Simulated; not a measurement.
# SiGe: Ti on a Si site, part 3 of 4

What does Ti on a Si site do to the electrons of SiGe? The defect is relaxed in a supercell and its densities are compared with the perfect crystal's.

DFT PBE, scalar-relativistic, plane waves, PAW.

**4. The neutral defect**

Input file input.yaml:

```yaml
crystal:
  lattice:
    - [-5.856677, 3.381354, 6.450783]
    - [5.856677, -3.381354, 6.450783]
    - [5.856677, 10.144062, -6.450783]
  atoms:
    - { symbol: Ti, position: [0.6043977904, 0.2706610809, 1.32341e-05], spin: 0.2 }
    - { symbol: Si, position: [0.102876598, 0.7690225926, -0.0004789277] }
    - { symbol: Si, position: [0.9386395254, 0.1030994946, 0.1675439146] }
    - { symbol: Si, position: [0.4370662039, 0.6063928836, 0.1691201432] }
    - { symbol: Si, position: [0.2704437901, 0.9362954075, 0.3339944874] }
    - { symbol: Si, position: [0.7708974869, 0.4381091918, 0.3347843274] }
    - { symbol: Si, position: [0.6041481967, 0.770510073, 0.5003085675] }
    - { symbol: Si, position: [0.1034174698, 0.2704962471, 0.4996352365] }
    - { symbol: Si, position: [0.9364962553, 0.6021015745, 0.6656094729] }
    - { symbol: Si, position: [0.4353717789, 0.1025258097, 0.6637097295] }
    - { symbol: Si, position: [0.2687009707, 0.4368383131, 0.831271405] }
    - { symbol: Si, position: [0.7709259897, 0.9356284829, 0.8323632294] }
    - { symbol: Si, position: [0.0250367291, 0.3540034439, 2.95441e-05] }
    - { symbol: Si, position: [0.5188551664, 0.8506154682, 1.71643e-05] }
    - { symbol: Si, position: [0.3517354236, 0.1852382687, 0.1677301935] }
    - { symbol: Si, position: [0.8558366647, 0.6908320934, 0.1688211077] }
    - { symbol: Si, position: [0.6874306714, 0.0210243335, 0.3336171197] }
    - { symbol: Si, position: [0.1874157613, 0.5201780061, 0.3335213862] }
    - { symbol: Si, position: [0.0203362154, 0.8537848859, 0.5003961553] }
    - { symbol: Si, position: [0.5202974469, 0.3535907567, 0.4997568773] }
    - { symbol: Si, position: [0.3537711772, 0.6873705177, 0.6663612148] }
    - { symbol: Si, position: [0.8538499122, 0.1866865746, 0.6664966327] }
    - { symbol: Si, position: [0.6867026338, 0.5219139258, 0.8313998421] }
    - { symbol: Si, position: [0.1847948935, 0.0180154719, 0.832595042] }
    - { symbol: Ge, position: [0.4114655196, 0.077789252, 0.0004194371], spin: 0.2 }
    - { symbol: Ge, position: [0.9153992329, 0.5819074607, -1.37089e-05] }
    - { symbol: Ge, position: [0.7496266584, 0.9179184895, 0.1664090178] }
    - { symbol: Ge, position: [0.2522722002, 0.4169270758, 0.1678049834] }
    - { symbol: Ge, position: [0.0849377241, 0.7503409804, 0.3345586224] }
    - { symbol: Ge, position: [0.5832575105, 0.2502189859, 0.3332063462] }
    - { symbol: Ge, position: [0.4173180173, 0.5834885188, 0.5000573118] }
    - { symbol: Ge, position: [0.917206723, 0.0834469564, 0.4999733346] }
    - { symbol: Ge, position: [0.7506061772, 0.4161105865, 0.6658129048] }
    - { symbol: Ge, position: [0.2500490004, 0.9169934285, 0.6667909589] }
    - { symbol: Ge, position: [0.0844399001, 0.2491207921, 0.8322155512] }
    - { symbol: Ge, position: [0.5830436163, 0.7515042463, 0.8335767857] }
    - { symbol: Ge, position: [0.8450280159, 0.1634422746, 1.61113e-05], spin: 0.2 }
    - { symbol: Ge, position: [0.332508803, 0.6637973208, -1.06072e-05] }
    - { symbol: Ge, position: [0.1665144662, -0.0025876608, 0.1677122607] }
    - { symbol: Ge, position: [0.6698741626, 0.5110322707, 0.1735025829], spin: 0.2 }
    - { symbol: Ge, position: [0.5003592771, 0.8359617239, 0.3350637576] }
    - { symbol: Ge, position: [-0.0001063664, 0.3339196204, 0.3332158992] }
    - { symbol: Ge, position: [0.8339012442, 0.6675759166, 0.5011028085] }
    - { symbol: Ge, position: [0.3320482047, 0.1666413548, 0.4979713381] }
    - { symbol: Ge, position: [0.1657134813, 0.5007842623, 0.6653265538] }
    - { symbol: Ge, position: [0.6665859328, 0.0004047227, 0.6664983116] }
    - { symbol: Ge, position: [0.4964494457, 0.3358461538, 0.8256452284], spin: 0.2 }
    - { symbol: Ge, position: [-0.0013234983, 0.829920039, 0.8316178827] }
magnetization:
  spin_polarized: true
basis:
  ecutwfc: 420
  fft_grid_basis: typed
kpoints:
  mp_grid: { grid: [2, 2, 2] }
hamiltonian:
  xc: pbe
  pseudopotentials: { kind: paw }
scf:
  occupations: { method: gaussian, width: 0.05 }
output:
  forces: true
  stress: false
  eigenvalues: true
  bader: true
  write_density: true
  volumetric_format: npy
  populations: true
```

Launch:

```bash
$ dft run input.yaml --threads 8 --pin off --max-ram 16384MiB --backend cpu --events-out ev --progress --plain --runs-dir out
```

Log:

```text
Warning: RAYON_NUM_THREADS=8 ignored (pool sized by the plan → 8); use --threads N
Engine: dft, aarch64-unknown-linux-gnu
Pseudopotentials: kind: paw
Pseudopotential: Ti, paw, valence charge 12, recommended cutoff 420 eV (normal), Ti.paw
Pseudopotential: Si, paw, valence charge 4, recommended cutoff 420 eV (normal), Si.paw
Pseudopotential: Ge, paw, valence charge 14, recommended cutoff 420 eV (normal), Ge.paw
Functional definition: PBE
  parameter kappa = 0.804
  parameter beta = 0.06672455060314922
  exchange = pbe_x(kappa = kappa, mu = beta*pi^2/3)
  correlation = pbe_c(beta = beta)
Crystal: 48 atoms, lattice volume = 1021.985 Å³
Basis set: ecut = 420 eV, 20009 PW (Γ), exchange–correlation on 128×128×180 points (8 copies of the dense FFT grid, shifted against one another)
Bands: 269, of which v1, the nominal top of the filled ones, is band 220 counted from 1 (219 counted from 0)
Symmetry: 1 space group operations
Space group: P1 (ITA 1), of the structure as read, at distance tolerance 1.0e-4 Å
Magnetic group: BNS 1.1 (UNI 1), of the structure as read, at distance tolerance 1.0e-4 Å
k-points: 8
Non-local potential: Ti, projectors of the file, l = 0: 3, l = 1: 2, l = 2: 3, l = 3: 1
Non-local potential: Si, projectors of the file, l = 0: 2, l = 1: 2, l = 2: 2
Non-local potential: Ge, projectors of the file, l = 0: 2, l = 1: 2, l = 2: 3, l = 3: 1
PAW form: soft (Blöchl's): semilocal exchange-correlation on the pseudo side does not see the compensation charge
PAW one-centre angular grid: Ti, 590 points (default); XC on 64 Gauss nodes
PAW one-centre angular grid: Si, 110 points (default); XC on 64 Gauss nodes
PAW one-centre angular grid: Ge, 590 points (default); XC on 64 Gauss nodes
Initial density: superposition of atomic densities (chi_scale 0.1, normalization cell, long waves kept (reshape's long-wave potential 0.13 eV rms))
Starting moments: Σ|m| = 1 μB on 5 of 48 sites
Initial wavefunctions: pseudopotential atomic-orbital guess
Functional: x = pbe(κ = 0.804, μ = 0.2195149727645171), c = pbe(β = 0.06672455060314922)
SCF iter   1: F=—  HF=-120193.035424 eV  |F-HF|=—  |Δ(HF+E_count)|=         —  Δρ=2.13e-2 (↑2.04e-2 ↓2.13e-2)  dr2=2.03e1  dr2_m=2.30e-2  M=0.012 μB ∫|m|=0.191 μB  β_m=0.30  ethr=3.10e-3  ⟨swp⟩=5.9  Hψ=18242  notcnv=0  defer=72
Mixer restart at iter 1: flushing history
preconditioner: auto → Resta (q_TF=auto, 2.371 Å⁻¹)  ε∞=5.2  [insulator: Δε(μ)=0.133 eV  Ē_g=7.866 eV  σ=0.050 eV  W_gap=0.94  n_scr=220 (ndim 8)  ℏωp=16.1 eV  f_vac=0.000  D(μ)=0.97/eV (n_scr^D=0)  ε∞_Penn≈5.2]
spin=Collinear: Resta preconditioning applied to the charge; magnetization (m = ρ↑ − ρ↓) channel mixes plain (no charge-response kernel on spin).
SCF iter   2: F=—  HF=-120196.089305 eV  |F-HF|=—  |Δ(HF+E_count)|=    3.05e0  Δρ=1.57e-2 (↑1.53e-2 ↓1.57e-2)  dr2=1.01e1  dr2_m=1.42e-2  M=0.000 μB ∫|m|=0.135 μB  β_m=0.64  ethr=3.10e-3  ⟨swp⟩=3.0  Hψ=5182  notcnv=0  defer=519
SCF iter   3: F=—  HF=-120199.257981 eV  |F-HF|=—  |Δ(HF+E_count)|=    3.17e0  Δρ=4.45e-3 (↑4.34e-3 ↓4.45e-3)  dr2=1.20e0  dr2_m=1.40e-4  M=0.000 μB ∫|m|=0.030 μB  β_m=0.64  ethr=2.29e-3  ⟨swp⟩=2.0  Hψ=8116  notcnv=0  defer=640
SCF iter   4: F=—  HF=-120199.070168 eV  |F-HF|=—  |Δ(HF+E_count)|=   1.88e-1  Δρ=1.26e-3 (↑1.20e-3 ↓1.26e-3)  dr2=1.05e-1  dr2_m=1.48e-4  M=-0.000 μB ∫|m|=0.008 μB  β_m=0.80  ethr=2.72e-4  ⟨swp⟩=3.1  Hψ=8112  notcnv=0  defer=640
SCF iter   5: F=—  HF=-120199.178115 eV  |F-HF|=—  |Δ(HF+E_count)|=   1.08e-1  Δρ=3.55e-4 (↑3.55e-4 ↓3.54e-4)  dr2=8.54e-3  dr2_m=1.82e-6  M=0.000 μB ∫|m|=0.002 μB  β_m=0.90  ethr=2.39e-5  ⟨swp⟩=2.0  Hψ=6074  notcnv=0  defer=688
SCF iter   6: F=—  HF=-120199.189745 eV  |F-HF|=—  |Δ(HF+E_count)|=   1.16e-2  Δρ=1.95e-4 (↑1.95e-4 ↓1.94e-4)  dr2=2.94e-3  dr2_m=2.09e-8  M=0.000 μB ∫|m|=0.000 μB  β_m=0.83  ethr=1.94e-6  ⟨swp⟩=2.0  Hψ=7824  notcnv=0  defer=690
SCF iter   7: F=—  HF=-120199.190402 eV  |F-HF|=—  |Δ(HF+E_count)|=   6.57e-4  Δρ=7.43e-5 (↑7.43e-5 ↓7.28e-5)  dr2=2.06e-4  dr2_m=5.94e-8  M=-0.000 μB ∫|m|=0.000 μB  β_m=0.78  ethr=6.67e-7  ⟨swp⟩=2.0  Hψ=7824  notcnv=0  defer=690
SCF iter   8: F=—  HF=-120199.190568 eV  |F-HF|=—  |Δ(HF+E_count)|=   1.66e-4  Δρ=2.57e-5 (↑2.49e-5 ↓2.57e-5)  dr2=4.36e-5  dr2_m=6.39e-9  M=-0.000 μB ∫|m|=0.000 μB  β_m=0.88  ethr=4.68e-8  ⟨swp⟩=2.0  Hψ=7808  notcnv=0  defer=690
SCF iter   9: F=—  HF=-120199.190636 eV  |F-HF|=—  |Δ(HF+E_count)|=   6.86e-5  Δρ=1.15e-5 (↑1.15e-5 ↓1.08e-5)  dr2=8.30e-6  dr2_m=2.34e-9  M=0.000 μB ∫|m|=0.000 μB  β_m=0.94  ethr=9.92e-9  ⟨swp⟩=2.0  Hψ=7808  notcnv=0  defer=690
SCF iter  10: F=—  HF=-120199.190641 eV  |F-HF|=—  |Δ(HF+E_count)|=   5.30e-6  Δρ=5.20e-6 (↑5.02e-6 ↓5.20e-6)  dr2=1.94e-6  dr2_m=1.46e-10  M=0.000 μB ∫|m|=0.000 μB  β_m=0.91  ethr=1.89e-9  ⟨swp⟩=2.0  Hψ=7824  notcnv=0  defer=690
SCF iter  11: F=—  HF=-120199.190642 eV  |F-HF|=—  |Δ(HF+E_count)|=   4.93e-7  Δρ=2.57e-6 (↑2.52e-6 ↓2.57e-6)  dr2=5.50e-7  dr2_m=1.10e-11  M=0.000 μB ∫|m|=0.000 μB  β_m=0.96  ethr=4.40e-10  ⟨swp⟩=2.0  Hψ=7808  notcnv=0  defer=690
SCF iter  12: F=—  HF=-120199.190642 eV  |F-HF|=—  |Δ(HF+E_count)|=   7.78e-8  Δρ=6.89e-7 (↑6.89e-7 ↓6.82e-7)  dr2=2.11e-8  dr2_m=1.06e-12  M=0.000 μB ∫|m|=0.000 μB  β_m=0.78  ethr=1.25e-10  ⟨swp⟩=2.0  Hψ=7824  notcnv=0  defer=690
SCF iter  13: F=-120199.190642 eV  HF=-120199.190642 eV  |F-HF|=4.06e-9  |Δ(HF+E_count)|=   1.12e-8  Δρ=2.38e-7 (↑2.37e-7 ↓2.38e-7)  dr2=5.81e-9  dr2_m=5.86e-14  M=0.000 μB ∫|m|=0.000 μB  ethr=4.80e-12  ⟨swp⟩=9.2  Hψ=23057  notcnv=0
SCF 1 converged in 13 iterations: F = -120199.190642 eV  dr2 = 5.81e-9
WARN: the starting moments were not kept: the SCF closed with an absolute magnetisation of 6.2e-7 μB, where they sum to 1 μB in size (5 sites). That is at most 0.1 of that sum. Measured as dr2_m measures the in/out step, that magnetisation stands 7.7e-15 eV from none, at or under the dr2_threshold of 1.0e-7 eV: it is no larger than a step whose dr2_m would equal this threshold. The system may hold no moment; this SCF shows only that its start led to no more than that. To try another start: raise the starting moments (crystal.atoms[].spin, magnetization.per_species, magnetization.initial_magnetization, or on a non-collinear deck that types none of these the spinor_matrix: blocks that start its atoms; where the total moment is fixed, keep their sum and leave initial_magnetization as it is; typed ones take the place of any that the run laid by itself, positive ones on a crystal's lanthanoids without a Hubbard term where scf.initial_density.shell_occupations: [] is typed) or, if the notice of its spin-set hold's release reads "site moments contracting" or "site moments show no strong build", lengthen the hold (scf.mixing.spin_hold: { on: { confirm: 4 } }). Each may lead to a state that holds a moment. A second SCF, from the converged charge density, with the starting moments and any scf.initial_density.shell_occupations laid on it anew, would have followed, and was not run: the deck does not ask for one (magnetization.retry_lost_moments is false, the default). To let it run, set magnetization.retry_lost_moments: true and run the deck again, where that key's refused combinations let it; where memory then withholds it, that run's warning says so.
SCF converged after 13 iterations
Magnetization: 0.0000 μB (220.0000 up, 220.0000 down)
Absolute magnetization: 0.0000 μB (∫|ρ↑−ρ↓|, with the PAW one-centre terms)
Spin contamination: 0.0000 ħ² per cell (⟨S²⟩ above its minimum at these occupations)
Per-site moments (μB) at R_I (Å): [(-2.2297134785106386e-8, 1.0276874157103693), (-9.575444176551555e-12, 0.9900499064465809), (-8.149674214351591e-11, 0.9835116812260505), (3.1930173517447064e-10, 0.9817818982086302), (6.189887462420111e-10, 0.9824848131815205), (7.78958035542278e-12, 0.9840334510766798), (3.411335048350412e-10, 0.9868053358485557), (2.6153596930344563e-9, 0.98667789460456), (1.424237789733657e-9, 0.9827235577845155), (-2.0267058473872232e-10, 0.9835205592704382), (4.547880947151321e-12, 0.9827655338603902), (-2.0044395101215632e-10, 0.9837177821098658), (6.080952070738278e-9, 0.9864707590179471), (-2.7905335620066058e-9, 0.9858871240061406), (-2.4658319620731706e-9, 0.9860449958521338), (1.3303106810914574e-9, 0.9859048748997875), (-9.256136521876649e-10, 0.9880108379032978), (-1.4380806529884556e-9, 0.9872541144938618), (-1.2786561140084158e-9, 0.9876645795987886), (8.881493580273441e-10, 0.9877001709069912), (-7.275253715220098e-11, 0.9880186194361686), (-2.3183882735398047e-9, 0.9875136326193779), (4.0573559346755185e-9, 0.9861890874619665), (-5.779806757880392e-10, 0.9868791433054219), (1.0398079677861552e-8, 0.9858871240061406), (-3.3070120857599675e-9, 0.9928452047708253), (-1.959444400528751e-9, 0.9860187564186359), (-2.556607604290545e-9, 0.9865630606083833), (2.726175134300686e-10, 0.9859048748997875), (-2.213918223780418e-9, 0.9877001709069912), (-4.5842766700936664e-11, 0.987834711935382), (-2.0325170941475696e-10, 0.9879179517201285), (-2.2183714826113774e-9, 0.9861890874619665), (-2.4700762324822406e-9, 0.9876645795987886), (-1.237030794274798e-9, 0.9866392687274682), (-2.1442790219610092e-9, 0.9862953911480032), (2.8699887386955266e-11, 0.9835116812260505), (-2.0041746930671854e-9, 0.9885210701599567), (-2.9629880329392226e-9, 0.9825652404043511), (5.228368875229189e-10, 0.9817818982086302), (-3.555738492412253e-9, 0.9827018532305939), (-2.6265032850873135e-9, 0.9881546672358493), (-2.8594189116540344e-9, 0.9831150930895995), (-3.813899976253022e-9, 0.9824848131815205), (-1.950336443640902e-9, 0.9831308517915316), (-2.585482587636203e-9, 0.9877642636459144), (2.8143977030404933e-10, 0.9827655338603902), (-2.7073105465393596e-9, 0.9827235577845155)]
Free energy (F): -120199.190642 eV
Harris-Foulkes:  -120199.190642 eV  (|F-HF|=4.06e-9)
Internal energy: -120199.190642 eV  (E = F + TS)
E sigma→0 (E₀):  -120199.190642 eV
Fermi energy:    7.761695 eV
--- Per-component energies (eV) ---
  E_band       = -3820.474883
  E_kinetic    = 3882.020540
  E_local      = -64788.216774  (includes V_loc(G=0)·N_el)
  E_nonlocal   = 10663.058288
  E_hartree    = 28467.616052
  E_xc         = -3183.224376
  E_vxc        = -2751.865531  (∫ρ·V_xc dr)
  E_paw        = -61329.025044  (= ΣΔE_a)
  E_vpaw       = -7760.716173  (= ΣTr[D̂ρ^β])
  E_aug_tail   = 0.008037  (compensation charges beyond the density's cutoff)
  E_ewald      = -33911.427366
  E_smearing   = -0.000000  (= −TS)
  E_closure    = -0.000000  (closes the sum)
  Σ components = -120199.190642   (vs F -120199.190642, Δ=0.00e0)
--- Forces (eV/Å), atoms counted from 1 ---
  atom   1  Ti    -0.00313795    -0.00667695    -0.00609571
  atom   2  Si    -0.00568286     0.00881298    -0.01139713
  atom   3  Si     0.00349603    -0.00528767    -0.00305737
  atom   4  Si    -0.01164464    -0.01537754    -0.00969055
  atom   5  Si     0.00099279    -0.00390227    -0.00401780
  atom   6  Si     0.00732488     0.00835105    -0.00493360
  atom   7  Si     0.00873839     0.00680488    -0.00369577
  atom   8  Si    -0.00530059    -0.01288734    -0.00033231
  atom   9  Si     0.00257976     0.00049570    -0.00375377
  atom  10  Si    -0.00188906     0.01596693    -0.00878161
  atom  11  Si     0.00006611    -0.00048795    -0.00405961
  atom  12  Si     0.00555376     0.00076392    -0.00361234
  atom  13  Si     0.00300809    -0.00513845     0.01153173
  atom  14  Si    -0.00139778     0.00536258    -0.00744514
  atom  15  Si    -0.00145289     0.00373621    -0.00122379
  atom  16  Si    -0.00037388    -0.01160939     0.00649193
  atom  17  Si     0.00080787    -0.00015471     0.01196247
  atom  18  Si    -0.00216473    -0.00122228     0.00088727
  atom  19  Si     0.00128315     0.00344985     0.00715429
  atom  20  Si    -0.00111056    -0.00497517     0.00421332
  atom  21  Si    -0.00134384    -0.00247635     0.01007752
  atom  22  Si     0.00225768     0.00270203     0.00037533
  atom  23  Si     0.00085387     0.00090522     0.00911285
  atom  24  Si    -0.00264222     0.00116707    -0.01416863
  atom  25  Ge    -0.00599963    -0.01088670     0.01402675
  atom  26  Ge    -0.00678903     0.00591145    -0.00300511
  atom  27  Ge     0.00307302    -0.00550937    -0.00287371
  atom  28  Ge     0.00628876     0.00732685    -0.00057604
  atom  29  Ge    -0.00329191     0.00181053     0.00909978
  atom  30  Ge     0.00038479    -0.00379172    -0.00465703
  atom  31  Ge     0.00304314     0.00095255    -0.00610754
  atom  32  Ge     0.00085444    -0.00606601    -0.00608999
  atom  33  Ge    -0.00669880    -0.00129059     0.00244725
  atom  34  Ge     0.00190471    -0.00122609    -0.00241441
  atom  35  Ge    -0.00449350    -0.00410838     0.00209400
  atom  36  Ge     0.00107402     0.00434280     0.00403591
  atom  37  Ge     0.00675392    -0.00559949     0.00143836
  atom  38  Ge     0.00591794    -0.00305240     0.00082962
  atom  39  Ge     0.00200628    -0.00119294    -0.00257124
  atom  40  Ge    -0.01765726     0.01248184     0.00918440
  atom  41  Ge    -0.00409920    -0.00681079     0.00569091
  atom  42  Ge    -0.00118422     0.00558218    -0.00442534
  atom  43  Ge    -0.00176631    -0.00111269    -0.00334958
  atom  44  Ge     0.00184642     0.00898697     0.00208000
  atom  45  Ge     0.00879427     0.00522709     0.00233704
  atom  46  Ge     0.00287634    -0.00252430    -0.00039783
  atom  47  Ge     0.00421698     0.01160120     0.01072014
  atom  48  Ge     0.00412242     0.00062637    -0.00305714
  max |Σ_I F_I| component: 1.04e-6 eV/Å
--- Band table (eV; the first three rows and the last of 16) ---
[... 4 lines left out ...]
--- Löwdin populations: 48 sites ---
  site symbol       q [e]    m [muB]
     0     Ti     11.1509    -0.0000
     1     Si      3.8944     0.0000
     2     Si      3.8806     0.0000
     3     Si      3.8793     0.0000
     4     Si      3.8938     0.0000
     5     Si      3.8808     0.0000
     6     Si      3.8897     0.0000
     7     Si      3.8897     0.0000
     8     Si      3.8941     0.0000
     9     Si      3.8804     0.0000
    10     Si      3.8798     0.0000
    11     Si      3.8807     0.0000
    12     Si      3.8765     0.0000
    13     Si      3.8778    -0.0000
    14     Si      3.8776    -0.0000
    15     Si      3.8763     0.0000
    16     Si      3.8879    -0.0000
    17     Si      3.8891    -0.0000
    18     Si      3.8881    -0.0000
    19     Si      3.8882     0.0000
    20     Si      3.8879     0.0000
    21     Si      3.8892    -0.0000
    22     Si      3.8765     0.0000
    23     Si      3.8779    -0.0000
    24     Ge     14.2868     0.0000
    25     Ge     14.0601    -0.0000
    26     Ge     14.0476    -0.0000
    27     Ge     14.0473    -0.0000
    28     Ge     14.0513     0.0000
    29     Ge     14.0476    -0.0000
    30     Ge     14.0512     0.0000
    31     Ge     14.0511     0.0000
    32     Ge     14.0512    -0.0000
    33     Ge     14.0476    -0.0000
    34     Ge     14.0474    -0.0000
    35     Ge     14.0475    -0.0000
    36     Ge     14.2837     0.0000
    37     Ge     14.0491    -0.0000
    38     Ge     14.0458    -0.0000
    39     Ge     14.2845     0.0000
    40     Ge     14.0476    -0.0000
    41     Ge     14.0489    -0.0000
    42     Ge     14.0465    -0.0000
    43     Ge     14.0467    -0.0000
    44     Ge     14.0474    -0.0000
    45     Ge     14.0487    -0.0000
    46     Ge     14.2844     0.0000
    47     Ge     14.0456    -0.0000
  spilling = 0.003177 (of n_electrons = 440.000000)
--- Bader charges: 48 sites ---
  site symbol  charge [e]  shift [e]    m [muB]
     0     Ti      1.2643     0.0029     0.0000
     1     Si      0.2591     0.0024     0.0000
     2     Si      0.2803     0.0019     0.0000
     3     Si      0.2838     0.0018     0.0000
     4     Si      0.2893     0.0012     0.0000
     5     Si      0.2771     0.0020     0.0000
     6     Si      0.2779     0.0018     0.0000
     7     Si      0.2778     0.0018     0.0000
     8     Si      0.2874     0.0013     0.0000
     9     Si      0.2785     0.0019     0.0000
    10     Si      0.2812     0.0019     0.0000
    11     Si      0.2794     0.0019     0.0000
    12     Si      0.2803     0.0019     0.0000
    13     Si      0.2785     0.0021     0.0000
    14     Si      0.2785     0.0021     0.0000
    15     Si      0.2814     0.0019     0.0000
    16     Si      0.2753     0.0020     0.0000
    17     Si      0.2769     0.0019     0.0000
    18     Si      0.2782     0.0019     0.0000
    19     Si      0.2776     0.0019     0.0000
    20     Si      0.2755     0.0020     0.0000
    21     Si      0.2765     0.0019     0.0000
    22     Si      0.2805     0.0019     0.0000
    23     Si      0.2771     0.0022     0.0000
    24     Ge     -0.5497     0.0025     0.0000
    25     Ge     -0.2596     0.0026     0.0000
    26     Ge     -0.2693     0.0020     0.0000
    27     Ge     -0.2697     0.0020     0.0000
    28     Ge     -0.2813     0.0016     0.0000
    29     Ge     -0.2690     0.0020     0.0000
    30     Ge     -0.2730     0.0020     0.0000
    31     Ge     -0.2728     0.0020     0.0000
    32     Ge     -0.2801     0.0017     0.0000
    33     Ge     -0.2690     0.0020     0.0000
    34     Ge     -0.2699     0.0020     0.0000
    35     Ge     -0.2689     0.0020     0.0000
    36     Ge     -0.5583     0.0020     0.0000
    37     Ge     -0.2666     0.0021     0.0000
    38     Ge     -0.2751     0.0017     0.0000
    39     Ge     -0.5600     0.0020     0.0000
    40     Ge     -0.2793     0.0016     0.0000
    41     Ge     -0.2676     0.0021     0.0000
    42     Ge     -0.2770     0.0016     0.0000
    43     Ge     -0.2784     0.0016     0.0000
    44     Ge     -0.2776     0.0016     0.0000
    45     Ge     -0.2674     0.0021     0.0000
    46     Ge     -0.5588     0.0020     0.0000
    47     Ge     -0.2739     0.0017     0.0000
  estimated error of the sums over rays = 4.8e-4 e
```

It took 5.8 min on 8 threads of Arm Neoverse N1, shared host; peak memory 10 GiB.

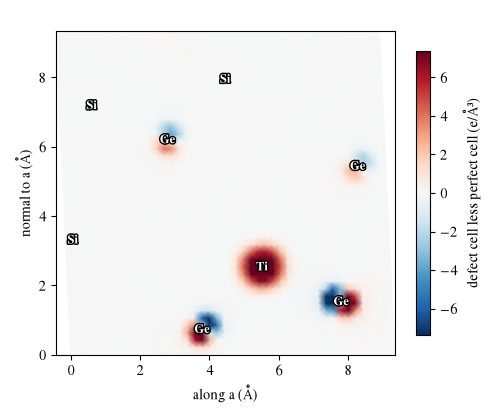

Density of the defect cell less that of the perfect one in a lattice plane of the grid's cell (edges 9.35 and 9.35 Å, at 0.000 of the third edge), which holds Ti and Si and Ge; moved atoms show as pairs of gain and loss.

(Continued in part 4 of 4.)
